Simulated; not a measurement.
## VO2F (Cc): H_O, q = +1

How does the lattice of VO2F (Cc) respond to H_O at charge +1, and which states lie at the filling edge? The model is a cell of 64 host atoms with 1 O taken out and 1 H put in.

Program: an electronic-structure code. Level of theory: plane-wave PAW DFT, PBEsol; relaxation and single points of a defect supercell at fixed charge in a uniform background. Results are calculated unless marked as measured.

## (1) The structure

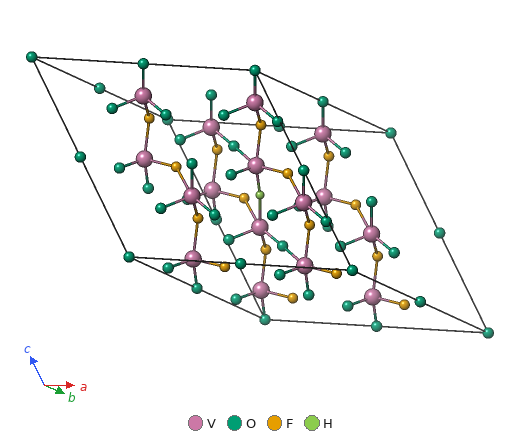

The starting structure, seen from a free direction (vanadium pink, oxygen teal, fluorine orange, hydrogen green). Bonds to atoms that aren't drawn are left out. Some periodic images of atoms are drawn too.

The cell holds 64 atoms: 16 V, 31 O, 16 F and 1 H. Its edges and angles: a = 10.492 Å, b = 10.492 Å, c = 10.358 Å, α = 119.4°, β = 119.4°, γ = 58.5°. It derives from VO2F (space group Cc). Nearest the centre at fractional (0.516, 0.495, 0.529): H30 at 0.00 Å, V42 at 1.69 Å, V17 at 1.85 Å, F32 at 2.58 Å, O45 at 2.59 Å, O36 at 2.60 Å, O44 at 2.60 Å, O19 at 2.63 Å. The cell carries charge +1.

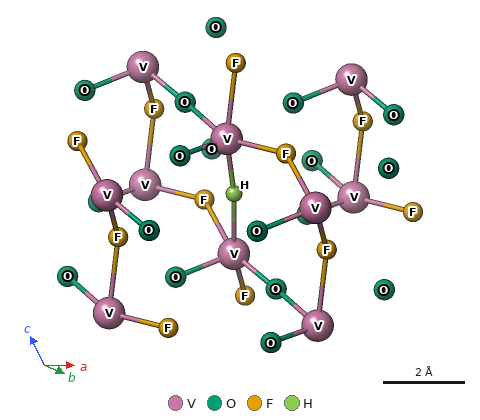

The atoms within 5 Å of the centre. Bonds to atoms that aren't drawn are left out.

Structure file:

```xyz
64
Lattice="9.1549 -5.1250 -0.0049 9.1549 5.1250 -0.0049 -5.8211 0.0000 8.5678" Properties=species:S:1:pos:R:3 pbc="T T T"
V     2.2699   -1.3602    3.4081
V     3.7252    1.3602    1.2661
O     0.9214   -0.9994    2.6102
O     3.0489    2.6672    2.3915
O     2.3767    0.9994    0.4682
O     4.5042   -2.6672    0.2495
F     3.2866    0.1488    2.8749
F     4.7419   -0.1488    0.7330
V    -0.6406   -1.3602    7.6919
V     0.8147    1.3602    5.5500
O    -1.9892   -0.9994    6.8941
O     0.1384    2.6672    6.6754
O    -0.5339    0.9994    4.7521
O     1.5936   -2.6672    4.5334
F     0.3760    0.1488    7.1588
F     1.8313   -0.1488    5.0168
V     6.8474    1.2024    3.4056
V     8.3027    3.9227    1.2637
O     5.4988    1.5631    2.6077
O     7.6264    5.2298    2.3890
O     6.9541    3.5619    0.4658
O     9.0817   -0.1047    0.2471
F     7.8640    2.7113    2.8724
F     9.3193    2.4137    0.7305
V     3.9368    1.2024    7.6895
V     5.3921    3.9227    5.5475
O     2.5883    1.5631    6.8916
O     4.7158    5.2298    6.6729
O     4.0436    3.5619    4.7497
H     6.1711   -0.1047    4.5310
F     4.9535    2.7113    7.1563
F     6.4087    2.4137    5.0144
V     6.8474   -3.9227    3.4056
V     8.3027   -1.2024    1.2637
O     5.4988   -3.5619    2.6077
O     7.6264    0.1047    2.3890
O     6.9541   -1.5631    0.4658
O     9.0817   -5.2298    0.2471
F     7.8640   -2.4137    2.8724
F     9.3193   -2.7113    0.7305
V     3.9368   -3.9227    7.6895
V     5.3921   -1.2024    5.5475
O     2.5883   -3.5619    6.8916
O     4.7158    0.1047    6.6729
O     4.0436   -1.5631    4.7497
O     6.1711   -5.2298    4.5310
F     4.9535   -2.4137    7.1563
F     6.4087   -2.7113    5.0144
V    11.4249   -1.3602    3.4031
V    12.8801    1.3602    1.2612
O    10.0763   -0.9994    2.6053
O    12.2038    2.6672    2.3865
O    11.5316    0.9994    0.4633
O    13.6591   -2.6672    0.2446
F    12.4415    0.1488    2.8700
F    13.8968   -0.1488    0.7280
V     8.5143   -1.3602    7.6870
V     9.9696    1.3602    5.5451
O     7.1657   -0.9994    6.8892
O     9.2933    2.6672    6.6704
O     8.6210    0.9994    4.7472
O    10.7485   -2.6672    4.5285
F     9.5309    0.1488    7.1539
F    10.9862   -0.1488    5.0119
```

The host's dielectric constants go in as inputs: principal values (4.32, 4.78, 6.43) for the electrons alone, principal values (7.47, 17.42, 45.45) with the ions, from a response run on this crystal (DFPT, PBEsol) at that run's own cell.

The cell's shortest repeat is 10.3 Å.

## (2) Geometry, PBEsol

Each atom starts 0.05 Å or so off its site in a random direction. Forces are taken at one point at (¼, ¼, ¼). The cell holds 1 electron fewer than the neutral one, with a uniform background that keeps it neutral on the whole.

qp1.relax/input.yaml

```yaml
crystal:
  lattice:
    - [4.57745195, -2.56252215, -0.00245987]
    - [4.57745195, 2.56252215, -0.00245987]
    - [-2.91056248, 0.0, 4.28389078]
  atoms:
    - { symbol: V, position: [0.76645262, 0.23566067, 0.79612723] }
    - { symbol: V, position: [0.23566067, 0.76645262, 0.29612723] }
    - { symbol: O, position: [0.48946902, 0.09945565, 0.60963918] }
    - { symbol: O, position: [-0.00972876, 1.03113529, 0.55883258] }
    - { symbol: O, position: [0.09945565, 0.48946902, 0.10963918] }
    - { symbol: O, position: [1.03113529, -0.00972876, 0.05883258] }
    - { symbol: F, position: [0.54353177, 0.60159274, 0.67175302] }
    - { symbol: F, position: [0.60159274, 0.54353177, 0.17175302] }
  supercell: [2, 2, 2]
  defects: [{ substitution: { at: 29, symbol: H } }]
total_charge: 1
basis:
  ecutwfc: 420
  xc_grid: 2
hamiltonian:
  xc: pbesol
kpoints:
  mp_grid: { grid: [1, 1, 1], shift: [0.25, 0.25, 0.25] }
scf:
  occupations: { method: fixed }
  max_iter: 60
output:
  forces: true
  charged_corrections:
    epsilon: [[5.36, 0.0, -1.05], [0.0, 4.78, 0.0], [-1.05, 0.0, 5.39]]
    static_epsilon: [[25.77, 0.0, -18.98], [0.0, 17.42, 0.0], [-18.98, 0.0, 27.15]]
relax:
  f_tol: 0.02
  max_steps: 80
  random_displacement: { amplitude: 0.05, seed: 6921 }
checkpoint:
  write: "../qp1.relax.run"
  compress: false
  write_wavefunctions: true
  write_every: 100000
```

On the command line:

```
> dft run input.yaml --threads 4 --pin off --max-ram 7536MiB --backend cpu --events-out ev --progress --plain --runs-dir out
```

Numbers of over 12 decimals in the logs are rounded to 6 here.

What it wrote:

```text
[... repeated set-up lines and file paths are left out, and long positions are rounded to six places ...]
Engine: dft, aarch64-unknown-linux-gnu
Pseudopotentials: kind: paw
Pseudopotential: V, paw, valence charge 13, recommended cutoff 420 eV (normal), V.paw
Pseudopotential: O, paw, valence charge 6, recommended cutoff 420 eV (normal), O.paw
Pseudopotential: F, paw, valence charge 7, recommended cutoff 420 eV (normal), F.paw
Pseudopotential: H, paw, valence charge 1, recommended cutoff 420 eV (normal), H.paw
Functional definition: PBEsol
  exchange = pbesol_x
  correlation = pbesol_c
Crystal: 64 atoms, lattice volume = 803.695 Å³
Basis set: ecut = 420 eV, 15709 PW (Γ), exchange–correlation on 144×144×144 points (8 copies of the dense FFT grid, shifted against one another)
Bands: 317, of which v1, the nominal top of the filled ones, is band 253 counted from 1 (252 counted from 0)
Symmetry: 1 space group operations
k-points: 1
Non-local potential: V, projectors of the file, l = 0: 3, l = 1: 2, l = 2: 3, l = 3: 1
Non-local potential: O, projectors of the file, l = 0: 2, l = 1: 2, l = 2: 1
Non-local potential: F, projectors of the file, l = 0: 2, l = 1: 2, l = 2: 1
Non-local potential: H, projectors of the file, l = 0: 2, l = 1: 1
PAW form: soft (Blöchl's): semilocal exchange-correlation on the pseudo side does not see the compensation charge
PAW frozen core: V, regenerated for the run's functional, and the local potential with it (the file was generated under x = pbe(κ = 0.804, μ = 0.219515), c = pbe(β = 0.066725))
PAW frozen core: O, regenerated for the run's functional, and the local potential with it (the file was generated under x = pbe(κ = 0.804, μ = 0.219515), c = pbe(β = 0.066725))
PAW frozen core: F, regenerated for the run's functional, and the local potential with it (the file was generated under x = pbe(κ = 0.804, μ = 0.219515), c = pbe(β = 0.066725))
PAW one-centre angular grid: V, 590 points (default); XC on 64 Gauss nodes
PAW one-centre angular grid: O, 110 points (default); XC on 64 Gauss nodes
PAW one-centre angular grid: F, 110 points (default); XC on 64 Gauss nodes
PAW one-centre angular grid: H, 110 points (default); XC on 64 Gauss nodes
Initial density: superposition of atomic densities (neutral atoms scaled as one to the charged cell's electrons: chi_scale 0, normalization atom), corrected by the library's trained network
Initial wavefunctions: pseudopotential atomic-orbital guess
Functional: x = pbesol(κ = 0.804, μ = 0.123457), c = pbesol(β = 0.046)
SCF iter   1: F=—  HF=-76408.403427 eV  |F-HF|=—  |Δ(HF+E_count)|=         —  Δρ=2.43e-2  dr2=5.26e0  ethr=1.77e-3  ⟨swp⟩=3.0  Hψ=905  notcnv=0  defer=59
preconditioner: auto → Resta (q_TF=auto, 2.526 Å⁻¹)  ε∞=7.5  [insulator: Δε(μ)=1.156 eV  Ē_g=10.003 eV  n_scr=202 (ndim 8)  ℏωp=25.5 eV  f_vac=0.193  ε∞_Penn≈7.5]
SCF iter   2: F=—  HF=-76408.586073 eV  |F-HF|=—  |Δ(HF+E_count)|=   1.83e-1  Δρ=2.97e-2  dr2=7.34e0  ethr=1.04e-3  ⟨swp⟩=2.0  Hψ=457  notcnv=0  defer=59
SCF iter   3: F=—  HF=-76407.741421 eV  |F-HF|=—  |Δ(HF+E_count)|=   8.45e-1  Δρ=6.67e-3  dr2=4.21e-1  ethr=1.04e-3  ⟨swp⟩=2.0  Hψ=408  notcnv=0  defer=58
SCF iter   4: F=—  HF=-76407.677814 eV  |F-HF|=—  |Δ(HF+E_count)|=   6.36e-2  Δρ=4.24e-3  dr2=2.03e-1  ethr=8.32e-5  ⟨swp⟩=3.0  Hψ=490  notcnv=0  defer=62
SCF iter   5: F=—  HF=-76407.656606 eV  |F-HF|=—  |Δ(HF+E_count)|=   2.12e-2  Δρ=2.07e-3  dr2=4.81e-2  ethr=4.01e-5  ⟨swp⟩=2.0  Hψ=340  notcnv=0  defer=62
SCF iter   6: F=—  HF=-76407.651509 eV  |F-HF|=—  |Δ(HF+E_count)|=   5.10e-3  Δρ=1.08e-3  dr2=1.37e-2  ethr=9.50e-6  ⟨swp⟩=2.0  Hψ=404  notcnv=0  defer=62
SCF iter   7: F=—  HF=-76407.650134 eV  |F-HF|=—  |Δ(HF+E_count)|=   1.37e-3  Δρ=5.55e-4  dr2=4.05e-3  ethr=2.70e-6  ⟨swp⟩=2.0  Hψ=385  notcnv=0  defer=62
SCF iter   8: F=—  HF=-76407.649754 eV  |F-HF|=—  |Δ(HF+E_count)|=   3.80e-4  Δρ=3.99e-4  dr2=1.67e-3  ethr=8.01e-7  ⟨swp⟩=2.0  Hψ=444  notcnv=0  defer=62
SCF iter   9: F=—  HF=-76407.649723 eV  |F-HF|=—  |Δ(HF+E_count)|=   3.10e-5  Δρ=2.07e-4  dr2=4.19e-4  ethr=3.31e-7  ⟨swp⟩=2.0  Hψ=404  notcnv=0  defer=61
SCF iter  10: F=—  HF=-76407.649816 eV  |F-HF|=—  |Δ(HF+E_count)|=   9.29e-5  Δρ=1.29e-4  dr2=1.78e-4  ethr=8.27e-8  ⟨swp⟩=2.0  Hψ=401  notcnv=0  defer=61
SCF iter  11: F=—  HF=-76407.649840 eV  |F-HF|=—  |Δ(HF+E_count)|=   2.43e-5  Δρ=1.02e-4  dr2=1.05e-4  ethr=3.52e-8  ⟨swp⟩=2.0  Hψ=432  notcnv=0  defer=61
SCF iter  12: F=—  HF=-76407.649853 eV  |F-HF|=—  |Δ(HF+E_count)|=   1.33e-5  Δρ=4.14e-5  dr2=1.78e-5  ethr=2.07e-8  ⟨swp⟩=2.0  Hψ=371  notcnv=0  defer=61
SCF iter  13: F=—  HF=-76407.649872 eV  |F-HF|=—  |Δ(HF+E_count)|=   1.87e-5  Δρ=5.02e-5  dr2=2.37e-5  ethr=1.98e-9  ⟨swp⟩=3.0  Hψ=811  notcnv=0
SCF iter  14: F=-76407.649871 eV  HF=-76407.649873 eV  |F-HF|=1.89e-6  |Δ(HF+E_count)|=   1.22e-6  Δρ=2.35e-5  dr2=5.76e-6  ethr=1.98e-9  ⟨swp⟩=2.0  Hψ=819  notcnv=0
SCF 1 converged in 14 iterations: F = -76407.649871 eV  dr2 = 5.76e-6
  greatest PAW one-centre occupation: 1.000 electrons in one spin orbital (limit 2), on the V atom at site 24 (counted from 0), in its partial waves of l = 0
relax step   1: F+E_penalty+E_count = -76407.64987130 eV  Δ(F+E_penalty+E_count) = +0.000e0 eV  max|allowed force component| = 2.986e0 eV/Å  Δτ_max = 0.0000 Å  (14 SCF iters, dr2 threshold 1.00e-5 eV, accepted)
[... the SCF cycles and remarks between the steps are left out from here to the last step ...]
relax step   2: F+E_penalty+E_count = -76409.18490422 eV  Δ(F+E_penalty+E_count) = -1.535e0 eV  max|allowed force component| = 1.287e0 eV/Å  Δτ_max = 0.1156 Å  (10 SCF iters, dr2 threshold 1.00e-4 eV, accepted)
relax step   3: F+E_penalty+E_count = -76409.68006776 eV  Δ(F+E_penalty+E_count) = -4.952e-1 eV  max|allowed force component| = 4.308e-1 eV/Å  Δτ_max = 0.0868 Å  (8 SCF iters, dr2 threshold 1.00e-4 eV, accepted)
relax step   4: F+E_penalty+E_count = -76409.71623217 eV  Δ(F+E_penalty+E_count) = -3.616e-2 eV  max|allowed force component| = 2.930e-1 eV/Å  Δτ_max = 0.0208 Å  (8 SCF iters, dr2 threshold 2.08e-5 eV, accepted)
relax step   5: F+E_penalty+E_count = -76409.74380523 eV  Δ(F+E_penalty+E_count) = -2.757e-2 eV  max|allowed force component| = 1.215e-1 eV/Å  Δτ_max = 0.0319 Å  (10 SCF iters, dr2 threshold 9.62e-6 eV, accepted)
relax step   6: F+E_penalty+E_count = -76409.74592265 eV  Δ(F+E_penalty+E_count) = -2.117e-3 eV  max|allowed force component| = 1.073e-1 eV/Å  Δτ_max = 0.0306 Å  (10 SCF iters, dr2 threshold 2.54e-6 eV, accepted)
relax step   7: F+E_penalty+E_count = -76409.75052837 eV  Δ(F+E_penalty+E_count) = -4.606e-3 eV  max|allowed force component| = 4.373e-2 eV/Å  Δτ_max = 0.0175 Å  (8 SCF iters, dr2 threshold 1.98e-6 eV, accepted)
relax step   8: F+E_penalty+E_count = -76409.75200805 eV  Δ(F+E_penalty+E_count) = -1.480e-3 eV  max|allowed force component| = 2.302e-2 eV/Å  Δτ_max = 0.0146 Å  (11 SCF iters, accepted)
SCF iter   1: F=—  HF=-76409.753047 eV  |F-HF|=—  |Δ(HF+E_count)|=         —  Δρ=4.78e-4  dr2=1.56e-3  ethr=2.47e-6  ⟨swp⟩=4.0  Hψ=621  notcnv=0  defer=62
SCF iter   2: F=—  HF=-76409.752918 eV  |F-HF|=—  |Δ(HF+E_count)|=   1.30e-4  Δρ=4.06e-4  dr2=1.26e-3  ethr=3.08e-7  ⟨swp⟩=2.0  Hψ=498  notcnv=0  defer=60
SCF iter   3: F=—  HF=-76409.752842 eV  |F-HF|=—  |Δ(HF+E_count)|=   7.61e-5  Δρ=1.87e-4  dr2=2.53e-4  ethr=2.49e-7  ⟨swp⟩=2.0  Hψ=420  notcnv=0  defer=60
SCF iter   4: F=—  HF=-76409.752812 eV  |F-HF|=—  |Δ(HF+E_count)|=   3.02e-5  Δρ=9.05e-5  dr2=6.74e-5  ethr=5.00e-8  ⟨swp⟩=2.0  Hψ=400  notcnv=0  defer=59
SCF iter   5: F=—  HF=-76409.752537 eV  |F-HF|=—  |Δ(HF+E_count)|=   2.75e-4  Δρ=2.70e-5  dr2=5.65e-6  ethr=1.33e-8  ⟨swp⟩=2.0  Hψ=400  notcnv=0  defer=59
SCF iter   6: F=—  HF=-76409.752536 eV  |F-HF|=—  |Δ(HF+E_count)|=   1.46e-7  Δρ=2.24e-5  dr2=4.43e-6  ethr=1.12e-9  ⟨swp⟩=2.0  Hψ=414  notcnv=0  defer=59
SCF iter   7: F=—  HF=-76409.752536 eV  |F-HF|=—  |Δ(HF+E_count)|=   3.17e-7  Δρ=6.11e-6  dr2=3.76e-7  ethr=8.76e-10  ⟨swp⟩=2.0  Hψ=390  notcnv=0  defer=59
SCF iter   8: F=—  HF=-76409.752536 eV  |F-HF|=—  |Δ(HF+E_count)|=   1.08e-7  Δρ=3.77e-6  dr2=1.23e-7  ethr=1.98e-11  ⟨swp⟩=4.0  Hψ=953  notcnv=0
SCF iter   9: F=—  HF=-76409.752536 eV  |F-HF|=—  |Δ(HF+E_count)|=   6.37e-8  Δρ=3.87e-6  dr2=1.44e-7  ethr=1.98e-11  ⟨swp⟩=4.0  Hψ=948  notcnv=0
SCF iter  10: F=-76409.752536 eV  HF=-76409.752536 eV  |F-HF|=3.41e-9  |Δ(HF+E_count)|=   6.98e-9  Δρ=1.19e-6  dr2=1.54e-8  ethr=1.98e-11  ⟨swp⟩=2.0  Hψ=893  notcnv=0
SCF 9 converged in 10 iterations: F = -76409.752536 eV  dr2 = 1.54e-8
relax step   9: F+E_penalty+E_count = -76409.75253622 eV  Δ(F+E_penalty+E_count) = -5.282e-4 eV  max|allowed force component| = 1.675e-2 eV/Å  Δτ_max = 0.0049 Å  (10 SCF iters, accepted)
NSCF: frozen V_eff on 1 k-points
the band table was solved once a step of the walk had ended and its energy, with any forces and stress, was formed, with the checks that follow a solve (1194 applications of the Hamiltonian). They found nothing against the state; [...]
SCF converged after 10 iterations
Free energy (F): -76409.752536 eV
Harris-Foulkes:  -76409.752536 eV  (|F-HF|=3.41e-9)
Internal energy: -76409.752536 eV  (E = F + TS)
E sigma→0 (E₀):  -76409.752536 eV
Fermi energy:    3.431207 eV
--- Per-component energies (eV) ---
  E_band       = -6424.214297
  E_kinetic    = 14030.110303
  E_local      = -50352.235896  (includes V_loc(G=0)·N_el)
  E_nonlocal   = 1873.138726
  E_hartree    = 20171.720573
  E_xc         = -5553.117474
  E_vxc        = -7110.136006  (∫ρ·V_xc dr)
  E_paw        = -25133.448909  (= ΣΔE_a)
  E_vpaw       = -5208.643418  (= ΣTr[D̂ρ^β])
  E_aug_tail   = 0.110165  (compensation charges beyond the density's cutoff)
  E_ewald      = -31450.197896
  E_core_change = 4.167873  (= ΣΔE_core)
  E_smearing   = -0.000000  (= −TS)
  E_closure    = 0.000000  (closes the sum)
  E_deformation_potential = 13.038304  (in the stress; not in F)
  Σ components = -76409.752536   (vs F -76409.752536, Δ=0.00e0)
--- Forces (eV/Å), atoms counted from 1 ---
  atom   1  V     -0.00234872    -0.00016935    -0.00174157
  atom   2  V     -0.00474719    -0.00187448     0.00207955
  [... 14 atoms left out ...]
  atom  17  V     -0.01135801     0.00027068     0.00735473
  [... 1 atom left out ...]
  atom  19  O      0.00401188     0.00022826     0.00028738
  [... 10 atoms left out ...]
  atom  30  H      0.00413668     0.00526511    -0.00858308
  [... 1 atom left out ...]
  atom  32  F      0.00275866    -0.00604200    -0.00313867
  [... 3 atoms left out ...]
  atom  36  O      0.00605975    -0.00503137    -0.00076307
  [... 5 atoms left out ...]
  atom  42  V      0.00310630    -0.00566561    -0.00836320
  [... 1 atom left out ...]
  atom  44  O     -0.00335638     0.00360790     0.00992316
  atom  45  O     -0.00332724    -0.00025809    -0.00215247
  [... 2 atoms left out ...]
  atom  48  F      0.00309700     0.00102360    -0.00228199
  [... 12 atoms left out ...]
  atom  61  O      0.00434199     0.00147592     0.00556028
  [... 3 atoms left out ...]
  max |Σ_I F_I| component: 6.95e-5 eV/Å
--- Charged-cell corrections in eV (Makov–Payne, q = +1.000 e, ε = [[25.770, 0.000, -18.980], [0.000, 17.420, 0.000], [-18.980, 0.000, 27.150]]) ---
  F (periodic)     = -76409.752536  (uncorrected; the corrections below are reported, never added to it)
  E_corr1          = +0.114289  (monopole, q²α_M/2ε̄L, of the cell on which ε is isotropic)
  F Makov-Payne    = -76409.638247  (F + E_corr1; no measured alignment; for a localised charge, not one spread in a band: unchecked)
  no potential alignment in this run, which stands beside a crystal: run the host's input off dft write-host-input, and read the two finished runs by dft place-levels (neither reads a slab, a wire or a sheet, whose cell leaves a vacuum)
--- Band table (eV) ---
  k-point 0: bands = ["-60.7972", "-60.7554", "-60.6335", "-60.5465", [... 309 left out ...] "8.7493", "8.8454", "9.0595", "9.2340"]
--- Relaxed structure (9 steps of the walk, 9 accepted, 0 SCFs on fresh bases) ---
  F+E_penalty+E_count = -76409.75253622 eV   max|allowed force component| = 1.675e-2 eV/Å
  atoms:
    - { symbol: V, position: [0.378783, 0.113284, 0.393019] }
    - { symbol: V, position: [0.115410, 0.381465, 0.144740] }
    [... 14 atoms left out ...]
    - { symbol: V, position: [0.387600, 0.620594, 0.402666] }
    [... 1 atom left out ...]
    - { symbol: O, position: [0.263692, 0.536565, 0.319536] }
    [... 10 atoms left out ...]
    - { symbol: H, position: [0.523539, 0.506994, 0.540630] }
    [... 1 atom left out ...]
    - { symbol: F, position: [0.304902, 0.766458, 0.587656] }
    [... 3 atoms left out ...]
    - { symbol: O, position: [0.505379, 0.512645, 0.290131] }
    [... 5 atoms left out ...]
    - { symbol: V, position: [0.622313, 0.385880, 0.663016] }
    [... 1 atom left out ...]
    - { symbol: O, position: [0.491815, 0.523072, 0.771333] }
    - { symbol: O, position: [0.539055, 0.261841, 0.546392] }
    [... 2 atoms left out ...]
    - { symbol: F, position: [0.783252, 0.288687, 0.574063] }
    [... 12 atoms left out ...]
    - { symbol: O, position: [0.548783, 0.745155, 0.558785] }
    [... 3 atoms left out ...]
```

Run time: 2.5 min. Hardware: 4 threads of Arm Neoverse V1, shared host; peak memory 1.7 GiB.

The steps of the relaxation:

```csv
step,energy less that of the first step (eV),largest force component (eV/Å)
1,0.0000,2.9859
2,-1.5350,1.2865
3,-2.0302,0.4308
4,-2.0664,0.2930
5,-2.0939,0.1215
6,-2.0961,0.1073
7,-2.1007,0.0437
8,-2.1021,0.0230
9,-2.1027,0.0168
```

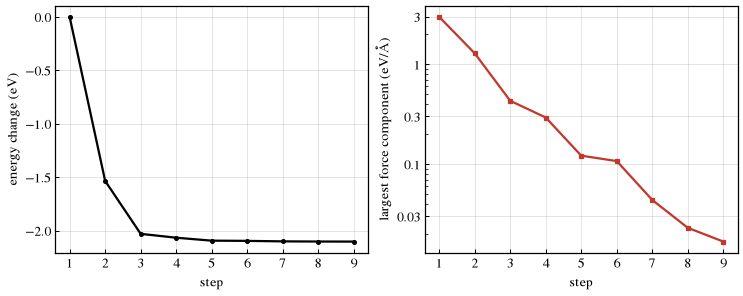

Energy and largest force along the relaxation.

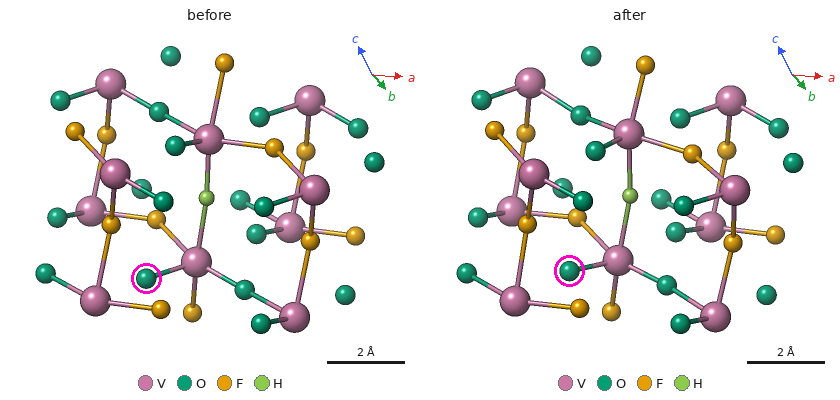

Before and after: the atoms that start within 5 Å of the centre. O19, which moves most, is ringed if it is among them. Bonds to atoms that aren't drawn are left out.

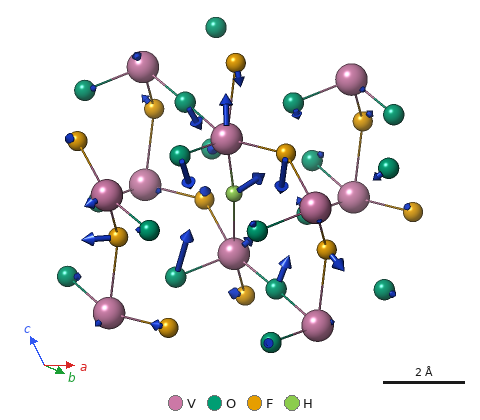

Displacements in the relaxation from the typed sites near the centre, exaggerated, the mean shift taken out; the longest in the cell stands for 0.21 Å. Bonds to atoms that aren't drawn are left out.

The atoms that moved most (Å, from the sites as typed, ahead of the random displacement, the mean shift of all atoms taken out):

```csv
atom,dx,dy,dz,length
O19,-0.031,-0.165,0.132,0.214
F48,0.065,0.177,-0.095,0.211
O45,0.110,0.142,-0.066,0.191
H30,0.118,0.020,0.102,0.157
V42,-0.020,-0.009,0.135,0.136
F7,-0.122,0.017,-0.030,0.127
O44,0.087,0.056,-0.063,0.121
O36,0.006,-0.067,0.098,0.119
```

The largest force component ends at 0.0168 eV/Å, within the tolerance of 0.02 eV/Å. The energy fell by 2.10 eV, counted from the randomly displaced start.

Neighbours of H30 at the end:

```csv
atom,distance (Å)
V42,1.792
V17,1.841
F48,2.473
O44,2.485
F32,2.485
O45,2.520
O36,2.535
O19,2.541
O61,2.556
O59,2.562
```

(Continued in part 2 of 2.)

[Logs are printed without paths, hosts, clocks, repeated set-up lines and the standing remarks that a program may print on its own settings, such as how far it seeks lower states.]

[Hosts, paths, dates, database ids (printed as entryN), source tags and the programs' standing remarks are cut or masked in the printed files.]

[A defect's name tells the site on which it was built; relaxed atoms can leave that site.]

[For some hosts the program warned that the k-mesh of the response run may be too coarse for force constants and the static dielectric constant; such warnings are not shown here.]
